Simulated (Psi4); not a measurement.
# C4H6 (1-butyne) at revPBE/cc-pVDZ

What is the vertical ionisation energy of C4H6 (1-butyne) at revPBE/cc-pVDZ? 

The results are computed with Psi4 1.11.

**What was measured.**

From NIST CCCBDB, for the gas: dipole moment 0.78 D.

How close the calculation comes is told below.

## Step 1: Starting point

C4H6: 10 atoms, total charge 0, spin state singlet. SMILES: `C#CCC`. The coordinates come from a PBE0-D4/def2-TZVP relaxation.

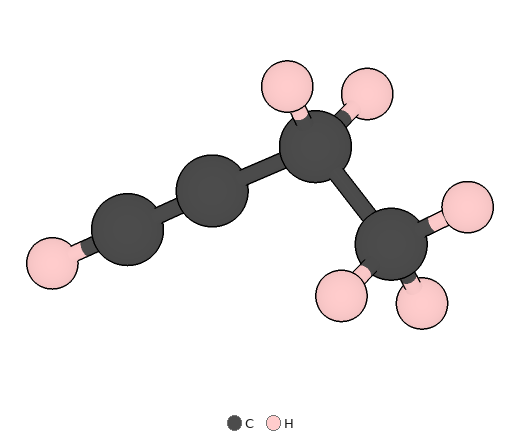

Viewed from a chosen angle; carbon dark grey, hydrogen pink.

## Step 2: Energy and forces at revPBE/cc-pVDZ

c4h6.py reads:

```python
import psi4

psi4.set_memory('2200 MB')
psi4.set_num_threads(1)
psi4.core.set_output_file('output.dat', False)

m = psi4.geometry("""
0 1
C     -0.710750     1.680210    -1.381330
C     -0.058400     0.889370    -0.756470
C      0.705410    -0.079680     0.011620
C     -0.176980    -0.989860     0.861700
H     -1.283760     2.383410    -1.937480
H      1.308110    -0.680710    -0.677310
H      1.415170     0.455960     0.650710
H      0.435830    -1.700320     1.420050
H     -0.763300    -0.406590     1.573470
H     -0.871330    -1.551790     0.235040
symmetry c1
no_reorient
no_com
""")

psi4.set_options({
    'basis': 'cc-pVDZ',
    'puream': True,
    'e_convergence': 1e-09,
    'd_convergence': 1e-08,
    'scf_type': 'pk',
    'dft_radial_points': 99,
    'dft_spherical_points': 590,
})

E, wfn = psi4.gradient("revpbe", return_wfn=True)
psi4.oeprop(wfn, "QUADRUPOLE", "DIPOLE", "WIBERG_LOWDIN_INDICES", title="REVPBE")
print('gradient / Eh bohr^-1')
print(E.np.round(6))
print(f'energy = {wfn.energy():.10f} Eh')
for k, v in sorted(psi4.core.scalar_variables().items()):
    print(f'{k:45s} {v:18.10f}')
```

The run is started by

```console
$ python c4h6.py
```

output.dat, cut to the lines that bear on the results:

```text
[...]
  Running in c1 symmetry.
[...]
  Nuclear repulsion =  103.209979251937085
[...]
  Multiplicity = 1
[...]
  Nalpha       = 15
  Nbeta        = 15
[...]
    Number of basis functions: 86
[...]
   @RKS iter   1:  -155.48013189663740   -1.80800e-01   9.98540e-03 DIIS/ADIIS
[...]
   @RKS iter  12:  -155.92502640771247   -8.72546e-12   3.13058e-09 DIIS
[...]
    Orbital Energies [Eh]
    ---------------------
    Doubly Occupied:
       1A     -9.930530     2A     -9.906065     3A     -9.899181
       4A     -9.890104     5A     -0.728451     6A     -0.652845
       7A     -0.578331     8A     -0.468209     9A     -0.415988
      10A     -0.409855    11A     -0.356550    12A     -0.326101
      13A     -0.318621    14A     -0.228751    15A     -0.227129
[...]
  @RKS Final Energy:  -155.92502640771247
   => Energetics <=
    Nuclear Repulsion Energy =            103.2099792519370851
    One-Electron Energy =                -412.3558110668070640
    Two-Electron Energy =                 177.0787325633972387
    DFT Exchange-Correlation Energy =     -23.8579271562397039
    Empirical Dispersion Energy =           0.0000000000000000
    VV10 Nonlocal Energy =                  0.0000000000000000
    Total Energy =                       -155.9250264077124655
[...]
  -Total Gradient:
     Atom            X                  Y                   Z
    ------   -----------------  -----------------  -----------------
       1        0.022017294813    -0.026764465359     0.021147641701
       2       -0.022517595275     0.025909787766    -0.020381942645
       3        0.002758299701    -0.000418690778     0.000144648549
       4       -0.001697454406    -0.000304564354     0.000402502532
       5        0.006143981892    -0.007570941541     0.005987441991
       6       -0.006777958825     0.006140467887     0.006686351036
       7       -0.007826904990    -0.005083085454    -0.006417651634
       8       -0.005838673454     0.007479949140    -0.005936193911
       9        0.006317149938    -0.005533518517    -0.007642284011
      10        0.007422577916     0.006145802282     0.006008793906
[...]
 Multipole Moments:
 ------------------------------------------------------------------------------------
     Multipole            Electronic (a.u.)      Nuclear  (a.u.)        Total (a.u.)
 ------------------------------------------------------------------------------------
 L = 1.  Multiply by 2.5417464519 to convert [e a0] to [Debye]
 Dipole X            :          2.4108951           -2.2744744            0.1364207
 Dipole Y            :        -14.3914833           14.1733239           -0.2181594
 Dipole Z            :         12.1232576          -11.9476045            0.1756532
 Magnitude           :                                                    0.3115416
 L = 2.  Multiply by 1.3450342976 to convert [e a0^2] to [Debye ang]
 Quadrupole XX       :        -64.8772080           46.8477144          -18.0294936
 Quadrupole XY       :         31.4673821          -32.6627761           -1.1953941
[...]
```

The script printed:

```text
gradient / Eh bohr^-1
[[ 0.022017 -0.026764  0.021148]
 [-0.022518  0.02591  -0.020382]
 [ 0.002758 -0.000419  0.000145]
 [-0.001697 -0.000305  0.000403]
 [ 0.006144 -0.007571  0.005987]
 [-0.006778  0.00614   0.006686]
 [-0.007827 -0.005083 -0.006418]
 [-0.005839  0.00748  -0.005936]
 [ 0.006317 -0.005534 -0.007642]
 [ 0.007423  0.006146  0.006009]]
energy = -155.9250264077 Eh
CURRENT ENERGY                                   -155.9250264077
CURRENT REFERENCE ENERGY                         -155.9250264077
DD SOLVATION ENERGY                                 0.0000000000
DFT FUNCTIONAL TOTAL ENERGY                      -155.9250264077
DFT TOTAL ENERGY                                 -155.9250264077
DFT VV10 ENERGY                                     0.0000000000
DFT XC ENERGY                                     -23.8579271562
GRID ELECTRONS ALPHA                               14.9999996959
GRID ELECTRONS BETA                                14.9999996959
GRID ELECTRONS TOTAL                               29.9999993917
NUCLEAR REPULSION ENERGY                          103.2099792519
ONE-ELECTRON ENERGY                              -412.3558110668
PCM POLARIZATION ENERGY                             0.0000000000
PE ENERGY                                           0.0000000000
SCF ITERATION ENERGY                             -155.9250264077
SCF ITERATIONS                                     12.0000000000
SCF TOTAL ENERGY                                 -155.9250264077
TWO-ELECTRON ENERGY                               177.0787325634
XC GRID RADIAL POINTS                              99.0000000000
XC GRID SPHERICAL POINTS                          590.0000000000
XC GRID TOTAL POINTS                           550634.0000000000
```

Run time: 30 s. Hardware: 1 thread of Intel Xeon Platinum 8488C (Sapphire Rapids), shared host; peak memory 0.99 GiB.

## Step 3: The doublet cation: a single-point energy at U-revPBE/cc-pVDZ

calc.dat reads:

```
memory 2200 MB

molecule {
  1 2
  C     -1.34312284     3.17513673    -2.61033539
  C     -0.11036001     1.68066572    -1.42952112
  C      1.33303171    -0.15057338     0.02195862
  C     -0.33444373    -1.87056430     1.62837700
  H     -2.42595481     4.50399214    -3.66130657
  H      2.47196964    -1.28635547    -1.27993040
  H      2.67428372     0.86163952     1.22966369
  H      0.82359934    -3.21313912     2.68350558
  H     -1.44242795    -0.76834375     2.97342737
  H     -1.64657506    -2.93245810     0.44416123
  units au
  symmetry c1
  no_reorient
  no_com
}

set {
  basis                cc-pVDZ
  reference            uks
  puream               true
  e_convergence        1e-09
  d_convergence        1e-08
  scf_type             pk
  dft_radial_points    99
  dft_spherical_points 590
  maxiter              100
}

e_tot, wfn = energy("revpbe", return_wfn=True)
oeprop(wfn, "LOWDIN_CHARGES", "MAYER_INDICES", "DIPOLE")
```

The run is started by

```console
$ psi4 -i calc.dat -o calc.out -n 1
```

calc.out, cut to the lines that bear on the results:

```text
[...]
  Running in c1 symmetry.
[...]
  Nuclear repulsion =  103.209979327237903
[...]
  Multiplicity = 2
[...]
  Nalpha       = 15
  Nbeta        = 14
[...]
    Number of basis functions: 86
[...]
   @UKS iter   1:  -155.28283783046544    1.64938e-02   8.24799e-03 DIIS/ADIIS
[...]
   @UKS iter  19:  -155.56499201752840   -5.42855e-12   3.99864e-09 DIIS
[...]
   @S^2 Observed:                7.517636307E-01
[...]
    Orbital Energies [Eh]
    ---------------------
    Alpha Occupied:
       1A    -10.213313     2A    -10.209118     3A    -10.176863
       4A    -10.106730     5A     -1.003679     6A     -0.932973
       7A     -0.804874     8A     -0.735623     9A     -0.670370
      10A     -0.652939    11A     -0.584962    12A     -0.551857
      13A     -0.530477    14A     -0.519297    15A     -0.507729
    Alpha Virtual:
      16A     -0.263339    17A     -0.241876    18A     -0.144294
      19A     -0.123995    20A     -0.096757    21A     -0.085738
      22A     -0.051599    23A     -0.039980    24A     -0.039341
      25A     -0.006811    26A      0.067179    27A      0.141372
[...]
  @UKS Final Energy:  -155.56499201752840
   => Energetics <=
    Nuclear Repulsion Energy =            103.2099793272379031
    One-Electron Energy =                -404.7631491519973679
    Two-Electron Energy =                 169.5257079224012102
    DFT Exchange-Correlation Energy =     -23.5375301151701173
    Empirical Dispersion Energy =           0.0000000000000000
    VV10 Nonlocal Energy =                  0.0000000000000000
    Total Energy =                       -155.5649920175283967
[...]
 Multipole Moments:
 ------------------------------------------------------------------------------------
     Multipole            Electronic (a.u.)      Nuclear  (a.u.)        Total (a.u.)
 ------------------------------------------------------------------------------------
 L = 1.  Multiply by 2.5417464519 to convert [e a0] to [Debye]
 Dipole X            :          2.1845415           -2.2744743           -0.0899329
 Dipole Y            :        -13.1259462           14.1733238            1.0473776
 Dipole Z            :         11.0580484          -11.9476044           -0.8895560
 Magnitude           :                                                    1.3770976
[...]
```

It took 47 s on 1 thread of Intel Xeon Platinum 8488C (Sapphire Rapids), shared host; peak memory 0.99 GiB.

## Step 4: Summary of results

At revPBE/cc-pVDZ:

```
                                          quantity          value
                        singlet C4H6: total energy  -155.92503 Eh
                       singlet C4H6: dipole moment         0.79 D
                         singlet C4H6: HOMO energy       -6.18 eV
                         singlet C4H6: LUMO energy        0.53 eV
                       singlet C4H6: HOMO–LUMO gap        6.71 eV
            singlet C4H6: largest force on an atom     2.088 eV/Å
                      doublet cation: total energy  -155.56499 Eh
doublet cation: HOMO energy (highest over α and β)      -13.59 eV
 doublet cation: LUMO energy (lowest over α and β)      -13.22 eV
                              doublet cation: ⟨S²⟩          0.752
vertical ionisation energy (to the doublet cation)       9.797 eV
```

In words: Removing an electron at fixed nuclei costs 9.80 eV (226 kcal/mol). The largest force (singlet C4H6) is 2.09 eV/Å: the shape isn't a stationary point for this species at this level. The negative HOMO energy of the first species, 6.18 eV, lies 3.62 eV below that difference. At revPBE/cc-pVDZ: The measured dipole moment is 0.78 D (NIST CCCBDB); the computed value is 0.01 D (1.5 %) too high.
